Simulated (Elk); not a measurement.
**Electronic structure of magnetic RbVF3**

Aim: the bands and densities of states of RbVF3 in the lowest state of several starts.

Program: Elk 11.2.3 (patched build). Level of theory: PBE with U = 3.46 eV, J = 0.90 eV on V d; all-electron APW+lo, Dirac cores, scalar-relativistic bands. Results are calculated unless marked as measured.

### 1. The structure

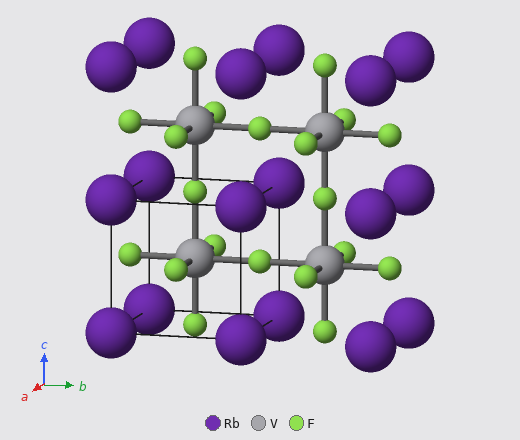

Start, viewed slightly off an axis; rubidium purple, vanadium grey, fluorine green. 1×2×2 cells are drawn. Some periodic images of atoms are drawn too.

### 2. Ground-state run

Bands and densities of states are read from a converged potential, so the magnetic state comes first.

This is the lowest of the starts that converged (ferro +).

Moments are seeded by fields in the spheres (the last three columns under atoms), set against the wanted direction and reduced each loop.

elk.in

```
tasks
  0
  33
  73

xctype
  20

rgkmax
  7.0

nempty
  12

swidth
  0.003

reducebf
  0.6

epsengy
  1e-05

maxscl
  100

lmaxi
  2

spinpol
  .true.

sppath
  './'

avec
  7.90283465318 0.00000000000 0.00000000000
  0.00000000000 7.90283465318 0.00000000000
  0.00000000000 0.00000000000 7.90283465318

atoms
  3
  'Rb.in'
  1
  0.0000000000 0.0000000000 0.0000000000   0.000000 0.000000 0.000000
  'V.in'
  1
  0.5000000000 0.5000000000 0.5000000000   0.000000 0.000000 -0.300000
  'F.in'
  3
  0.5000000000 0.5000000000 0.0000000000   0.000000 0.000000 0.000000
  0.0000000000 0.5000000000 0.5000000000   0.000000 0.000000 0.000000
  0.5000000000 0.0000000000 0.5000000000   0.000000 0.000000 0.000000

ngridk
  6 6 6

dft+u
  1 1
  2 2 0.127153 0.033074

plot3d
  0 0 0
  1 0 0
  0 1 0
  0 0 1
  21 21 21
```

Command:

```sh
$ OMP_NUM_THREADS=2 elk
```

Numbers of over 12 decimals in the logs are rounded to 6 here.

Log:

```text
Warning(gndstate): forces or DFT+U at lmaxo under 8 : 6
  [figures from our tests cut]: type lmaxo 8 and lmaxapw 10

--- INFO.OUT ---
┌─────────────────────────┐
│ Elk code version 11.2.3 │
└─────────────────────────┘

All units are atomic (Hartree, Bohr, etc.)

┌─────────────────────────────────────────────────┐
│ Ground-state run starting from atomic densities │
└─────────────────────────────────────────────────┘

Lattice vectors :
   7.902834653       0.000000000       0.000000000
   0.000000000       7.902834653       0.000000000
   0.000000000       0.000000000       7.902834653

Species : 1 (Rb)
 parameters loaded from : Rb.in
 name : rubidium
 nuclear charge    :   -37.00000000
 electronic charge :    37.00000000
 atomic mass :    155798.2686
 muffin-tin radius :    2.600000000
 number of radial points in muffin-tin :   1193
 inner part over the whole radius :   0.9947532429E-02
 number on inner part of muffin-tin    :    847
 approximate nuclear radius :   0.7999050501E-04
 number of mesh points to nuclear radius :    413
 atomic positions (lattice), magnetic fields (Cartesian) :
  1 :   0.00000000  0.00000000  0.00000000    0.00000000  0.00000000  0.00000000

Species : 2 (V)
 parameters loaded from : V.in
 name : vanadium
 nuclear charge    :   -23.00000000
 electronic charge :    23.00000000
 atomic mass :    92860.67382
 muffin-tin radius :    2.128045815
 number of radial points in muffin-tin :    993
 inner part over the whole radius :   0.9964938917E-02
 number on inner part of muffin-tin    :    697
 approximate nuclear radius :   0.6897515165E-04
 number of mesh points to nuclear radius :    329
 atomic positions (lattice), magnetic fields (Cartesian) :
  1 :   0.50000000  0.50000000  0.50000000    0.00000000  0.00000000 -0.30000000

Species : 3 (F)
 parameters loaded from : F.in
 name : fluorine
 nuclear charge    :   -9.000000000
 electronic charge :    9.000000000
 atomic mass :    34631.97045
 muffin-tin radius :    1.773371512
 number of radial points in muffin-tin :    593
 inner part over the whole radius :   0.9822490887E-02
 number on inner part of muffin-tin    :    408
 approximate nuclear radius :   0.5278478738E-04
 number of mesh points to nuclear radius :    176
 atomic positions (lattice), magnetic fields (Cartesian) :
  1 :   0.50000000  0.50000000  0.00000000    0.00000000  0.00000000  0.00000000
  2 :   0.00000000  0.50000000  0.50000000    0.00000000  0.00000000  0.00000000
  3 :   0.50000000  0.00000000  0.50000000    0.00000000  0.00000000  0.00000000

Total number of atoms per unit cell :    5
Total muffin-tin volume :    184.0720596
 ratio of muffin-tin to unit cell volume :   0.3729401877

Spin treatment :
 spin-polarised
 global magnetic field (Cartesian) :    0.000000000       0.000000000       0.000000000
 collinear magnetisation in z-direction

Number of Bravais lattice symmetries :   48
Number of crystal symmetries         :   48
Crystal has inversion symmetry
Real symmetric eigensolver will be used

k-point grid :      6     6     6
k-point offset :    0.000000000       0.000000000       0.000000000
k-point set is reduced with full crystal symmetry group
Total number of k-points :       20

Muffin-tin radius times maximum |G+k| :    7.000000000
 using average radius
Maximum |G+k| for APW functions       :    3.483224668
Maximum (1/2)|G+k|²                   :    6.066427043
Maximum |G| for potential and density :    12.00000000
Constant for pseudocharge density :    8
 order of it for each species :   15  15  15
 order of it for pair densities of each species (exact exchange by exxq0 0: 15) :   15  11   6
Radial integration step length :    1

G-vector grid sizes :     32    32    32
Number of G-vectors :    14363

Maximum angular momentum used for
 APW functions            :    8
 outer part of muffin-tin :    6
 inner part of muffin-tin :    2

Number of empty states         :     60
Total number of valence states :    164
Total number of core states    :     44

Third-order local-orbitals added for an l without core states : T
Total number of local-orbitals :     59

Exchange-correlation functional :     20     0     0
 Perdew-Burke-Ernzerhof, Phys. Rev. Lett. 77, 3865 (1996)
 gradient requirement :    1
 generalised gradient approximation (GGA)

DFT+U calculation
 fully localised limit (FLL)
 see Phys. Rev. B 52, R5467 (1995)
 species : 2 (V), l = 2, U =   0.12715300, J =   0.03307400

Smearing type :    3
 Fermi-Dirac
Smearing width :   0.3000000000E-02
Effective electronic temperature (K) :    947.3250744

Mixing type :    3
 Broyden mixing, J. Phys. A: Math. Gen. 17, L317 (1984)

Kohn-Sham potential initialised from atomic data

┌──────────────────────────────┐
│ Self-consistent loop started │
└──────────────────────────────┘

┌─────────────────┐
│ Loop number : 1 │
└─────────────────┘

Energies :
 Fermi                       :     0.80988346409052E-01
 sum of occupied eigenvalues :     -2462.3365591705
 electron kinetic            :      4328.4414591097
 core electron kinetic       :      4128.3231147105
 Coulomb                     :     -8381.6037179014
 Coulomb potential           :     -6546.9781204292
 nuclear-nuclear             :     -569.77532228185
 electron-nuclear            :     -9090.1061605794
 Hartree                     :      1278.2777649598
 Madelung                    :     -5108.1146576868
 xc potential                :     -243.68594947491
 xc effective B-field        :    -0.162510
 external B-field            :      0.000000
 exchange                    :     -174.45392761732
 correlation                 :     -3.754931
 DFT+U                       :     0.101384
 electron entropic           :    -0.16694011227835E-02
 total energy                :     -4231.2714031201
 (external B-field energy excluded from total)

Density of states at Fermi energy :    53.91267247
 (states/Hartree/unit cell)

Estimated indirect band gap :   0.3047999305E-02
 from k-point 20 to k-point 5
Estimated direct band gap   :   0.9221904064E-02
 at k-point 2

Charges :
 core                        :    44.00000000
 valence                     :    43.00000000
 interstitial                :    4.346808203
 muffin-tins (core leakage)
  species : 1 (Rb)
   atom 1                    :    35.30426682     (  0.9412405679E-04)
  species : 2 (V)
   atom 1                    :    20.89433673     ( -0.2126139158E-06)
  species : 3 (F)
   atom 1                    :    8.818196083     ( -0.2853221854E-06)
   atom 2                    :    8.818196083     ( -0.2853221854E-06)
   atom 3                    :    8.818196083     ( -0.2853221854E-06)
 total in muffin-tins        :    82.65319180
 total calculated charge     :    86.99958272
 total charge                :    87.00000000
 error                       :   0.4172770091E-03

Moments :
 interstitial                :   0.3896686793
 muffin-tins
  species : 1 (Rb)
   atom 1                    :   0.6683967711E-02
  species : 2 (V)
   atom 1                    :    2.510303950
  species : 3 (F)
   atom 1                    :   0.3107014083E-01
   atom 2                    :   0.3107014083E-01
   atom 3                    :   0.3107014083E-01
 total in muffin-tins        :    2.610198341
 total moment                :    2.999867020

[... earlier loops left out ...]

┌──────────────────┐
│ Loop number : 19 │
└──────────────────┘

Energies :
 Fermi                       :     0.235194
 sum of occupied eigenvalues :     -2450.4557547945
 electron kinetic            :      4325.2020295149
 core electron kinetic       :      4127.7437680959
 Coulomb                     :     -8378.2362484100
 Coulomb potential           :     -6544.8995177877
 nuclear-nuclear             :     -569.77532228185
 electron-nuclear            :     -9085.2469108882
 Hartree                     :      1276.7859847600
 Madelung                    :     -5105.7864895162
 xc potential                :     -230.58543884534
 xc effective B-field        :    -0.172827
 external B-field            :      0.000000
 exchange                    :     -174.00158924242
 correlation                 :     -3.754072
 DFT+U                       :     0.114383
 electron entropic           :    -0.53559708571008E-08
 total energy                :     -4230.6754968821
 (external B-field energy excluded from total)

Density of states at Fermi energy :   0.4027828117E-04
 (states/Hartree/unit cell)

Estimated indirect band gap :   0.7875145448E-01
 from k-point 20 to k-point 1
Estimated direct band gap   :   0.1188153311
 at k-point 10

Charges :
 core                        :    44.00000000
 valence                     :    43.00000000
 interstitial                :    4.630917842
 muffin-tins (core leakage)
  species : 1 (Rb)
   atom 1                    :    35.43547549     (  0.9327559649E-04)
  species : 2 (V)
   atom 1                    :    20.95735442     ( -0.2125891356E-06)
  species : 3 (F)
   atom 1                    :    8.658750750     ( -0.2852978751E-06)
   atom 2                    :    8.658750750     ( -0.2852978751E-06)
   atom 3                    :    8.658750750     ( -0.2852978751E-06)
 total in muffin-tins        :    82.36908216
 total calculated charge     :    86.99959170
 total charge                :    87.00000000
 error                       :   0.4082973734E-03

Moments :
 interstitial                :   0.3800042190
 muffin-tins
  species : 1 (Rb)
   atom 1                    :   0.2980592832E-02
  species : 2 (V)
   atom 1                    :    2.536706918
  species : 3 (F)
   atom 1                    :   0.2673224685E-01
   atom 2                    :   0.2673224685E-01
   atom 3                    :   0.2673224685E-01
 total in muffin-tins        :    2.619884252
 total moment                :    2.999888471

┌──────────────────────────────┐
│ Self-consistent loop stopped │
└──────────────────────────────┘

Warning : forces or DFT+U at lmaxo under 8 : 6

Wrote STATE.OUT
```

Run time: 2.7 min. Hardware: 2 threads of Arm Neoverse V2, shared host; peak memory 0.24 GiB.

Spin moment in the muffin-tin sphere by atom:

```
atom  spin moment in the muffin-tin sphere (μB)
 Rb1                                       0.00
  V2                                       2.54
  F3                                       0.03
  F4                                       0.03
  F5                                       0.03
```

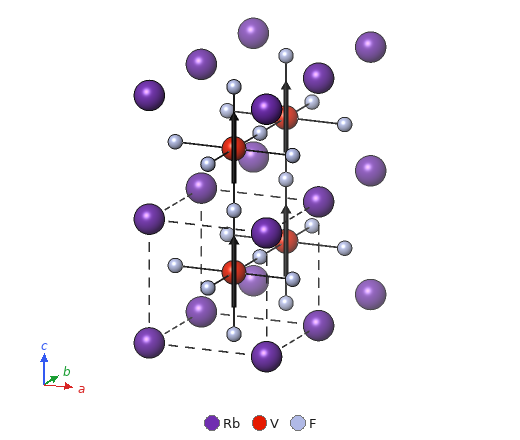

Spin moment in the muffin-tin sphere as arrows, the longest 2.54 μB. Up and down stand for the sign. Arrows give size and sign along the axis of quantisation, drawn up and down the page. 1×2×2 cells are drawn. Some periodic images of atoms are drawn too.

Numbers from this step:

* density of states at the Fermi level: 1.48e-6 states/eV/cell
* moment between the spheres: 0.3800 μB
* magnetization: 3.000 μB
* final state: ferromagnetic

### 3. Bands and density of states

The potential is kept. Point names follow a standard table for this cell's lattice and can differ from other conventions. The density of states is interpolated from the levels on the mesh (so its value at the Fermi level can differ from the smeared one of the ground-state run), and the bands are solved anew along a path of special points.

elk.in, as its differences from that of step 2:

```diff
@@ -1,5 +1,5 @@
 tasks
-  0
-  33
-  73
+  10
+  20
+  15
 
@@ -47,3 +47,3 @@
   1
-  0.5000000000 0.5000000000 0.5000000000   0.000000 0.000000 -0.300000
+  0.5000000000 0.5000000000 0.5000000000   0.000000 0.000000 -0.000300
   'F.in'
@@ -61,7 +61,14 @@
 
-plot3d
-  0 0 0
-  1 0 0
-  0 1 0
-  0 0 1
-  21 21 21
+wplot
+  300 60 1
+  -0.35000 0.25000
+
+plot1d
+  7 84
+  0.00000000 0.00000000 0.00000000
+  0.00000000 0.50000000 0.00000000
+  0.50000000 0.50000000 0.00000000
+  0.00000000 0.00000000 0.00000000
+  0.50000000 0.50000000 0.50000000
+  0.00000000 0.50000000 0.00000000
+  0.50000000 0.50000000 0.50000000
```

Command:

```sh
$ OMP_NUM_THREADS=2 elk
```

Log:

```text
┌─────────────────────────────────┐
│ Elk code version 11.2.3 started │
└─────────────────────────────────┘

Info(readinput): the functional depends on the density's gradient
 muffin-tin radial points multiplied by    2.00000
 (not where nrmtscf is given)

┌───────────────────┐
│ Current task : 10 │
└───────────────────┘
Info(checkmt): changed muffin-tin radius of species 2 (V) from   2.4000 to   2.1280
Info(checkmt): changed muffin-tin radius of species 3 (F) from   2.0000 to   1.7734

Info(writedos):
 Total density of states written to TDOS.OUT

 Partial density of states written to PDOS_Sss_Aaaaa.OUT
 for all species and atoms

 Spin-quantisation axis :    0.000000000       0.000000000       1.000000000

 Eigenvalues of a random matrix symmetrised with the site
 symmetries in the Yₗₘ basis written to ELMIREP.OUT for all
 species and atoms. Degenerate eigenvalues correspond to
 irreducible representations of each site symmetry group

 Interstitial density of states written to IDOS.OUT

 Fermi energy is at zero in plots

 DOS units are states/Hartree/unit cell

┌───────────────────┐
│ Current task : 20 │
└───────────────────┘

Info(bandstr):
 Band structure plot written to BAND.OUT

 Fermi energy is at zero in plot

 Vertex location lines written to BANDLINES.OUT

┌───────────────────┐
│ Current task : 15 │
└───────────────────┘

Info(writelsj):
 muffin-tin L, S and J expectation values written to LSJ.OUT

┌──────────────────┐
│ Elk code stopped │
└──────────────────┘
```

Run time: 76 s. Hardware: 2 threads; peak memory 0.33 GiB.

The electronic bands at the labelled points (eV, zero at the Fermi level; # counts the bands kept):

```
point  up #10  up #11  up #12  up #13  down #10  down #11  down #12  down #13
    Γ   -2.34   -2.34   -2.33    0.92      1.32      2.46      2.49      2.55
    X   -2.28   -1.65   -1.64    1.89      2.62      2.79      3.16      3.39
    M   -1.65   -1.65   -1.23    2.00      2.75      3.27      3.27      3.73
    Γ   -2.34   -2.34   -2.33    0.92      1.32      2.46      2.49      2.55
    R   -1.23   -1.23   -1.22    3.77      3.91      3.91      3.92      4.45
    X   -2.28   -1.65   -1.64    1.89      2.62      2.79      3.16      3.39
    R   -1.23   -1.23   -1.22    3.77      3.91      3.91      3.92      4.45
```

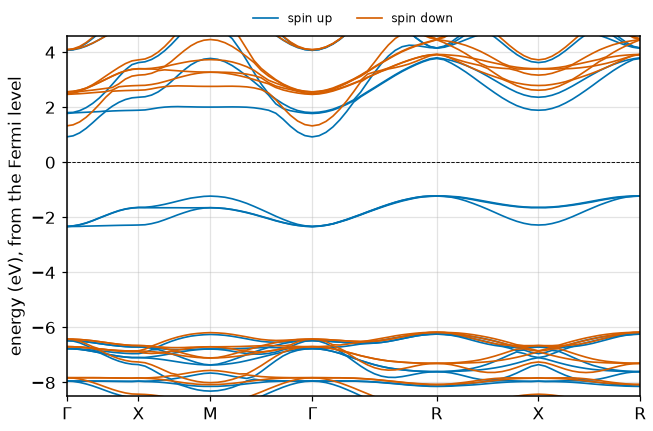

Electronic bands along the path; the two colours are the two spins.

The density of states has structure finer than the step of the table below, so its rows give means over 1 eV, whole bins alone (the curve runs from -9.52 to 6.75 eV). Peaks (eV: height): up -8.0: 10.6, -7.3: 3.99, -6.6: 8.02, -1.7: 5.36; down -7.9: 8.44, -7.0: 5.32, -6.6: 8.29, 3.3: 6.06; Rb1 p up -8.0: 0.114, -7.5: 0.165, -6.7: 0.118, 5.0: 0.057; Rb1 p down -7.9: 0.0775, -7.2: 0.203, -6.6: 0.118, 5.4: 0.0673; V2 d up -8.1: 0.535, -1.7: 4.30, 2.1: 1.46.

The density of states by energy, zero at the Fermi level; means over each step; 7 of 8 lines; values in states/eV/cell:

```csv
energy (eV),up,down,Rb1 p up,Rb1 p down,V2 d up,V2 d down,F3 p up
-9,0.813,0.607,0.00167,4.9e-4,0.0182,0.0116,0.194
-8,3.13,2.96,0.0476,0.0280,0.146,0.102,0.775
-7,4.30,4.25,0.0861,0.0932,0.0833,0.0303,1.14
-6,0.752,1.18,0.00320,0.00854,0.00112,0.00157,0.215
-5,0,0,0,0,0,0,0
-4,0,0,0,0,0,0,0
-3,0,0,0,0,0,0,0
-2,2.34,0,6.2e-4,0,1.88,0,0.0522
-1,0.660,0,1.4e-4,0,0.533,0,0.0214
0,0,0,0,0,0,0,0
1,0.0170,5.7e-4,1.4e-4,0,0.00147,0,1.0e-4
2,1.09,0.112,0.00470,0.00119,0.749,0.0233,0.00900
3,1.11,3.74,0.00733,0.0109,0.698,2.57,0.0310
4,0.692,1.80,0.0103,0.0114,0.135,1.06,0.0252
5,1.62,1.63,0.0306,0.0308,0.0911,0.151,0.0480
6,0.651,0.724,0.0218,0.0278,0.0159,0.0511,0.0206
```

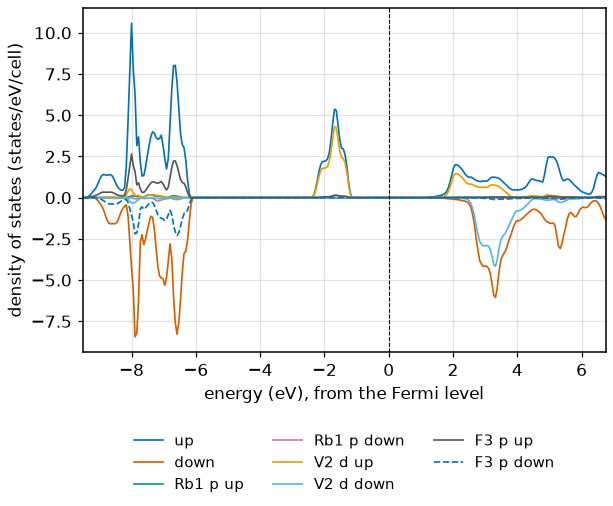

Density of states, plotted against energy. Down spins are drawn negative.

### 4. Outcome

* state: ferromagnetic
* largest moment: 2.54 μB

In words: Right at the Fermi level (the table gives means over its steps) the density of states is 0 states/eV a cell for spin up and 0 for spin down: a gap in both channels. Within the window shown, the centres of the V2 d states of the two spins lie 3.3 eV apart, a rough measure of the splitting of the spins, to which the U adds. The state is the lowest of the starts that converged; no opposed start was among them. These are Kohn–Sham levels without spin–orbit coupling. With a GGA and lmaxo under 10 this build's totals carry angular errors that reach some ten meV an atom in oxides, so smaller differences are in doubt. Under a U a part-filled d shell can order its orbitals; no such lower state was searched for, and the cell's symmetry can forbid it.

[Logs and program files are shortened in this print: banners, set-up blocks, solver, clock and traceback lines can be left out without a mark of their own.]

[Logs are printed without paths, hosts, clocks, repeated set-up lines and the standing remarks that a program may print on its own settings, such as how far it seeks lower states.]

[Hosts, paths, dates, database ids (printed as entryN), source tags and the programs' standing remarks are cut or masked in the printed files.]

[Where a cell is said to come from a database of computed structures, the database is the Materials Project.]
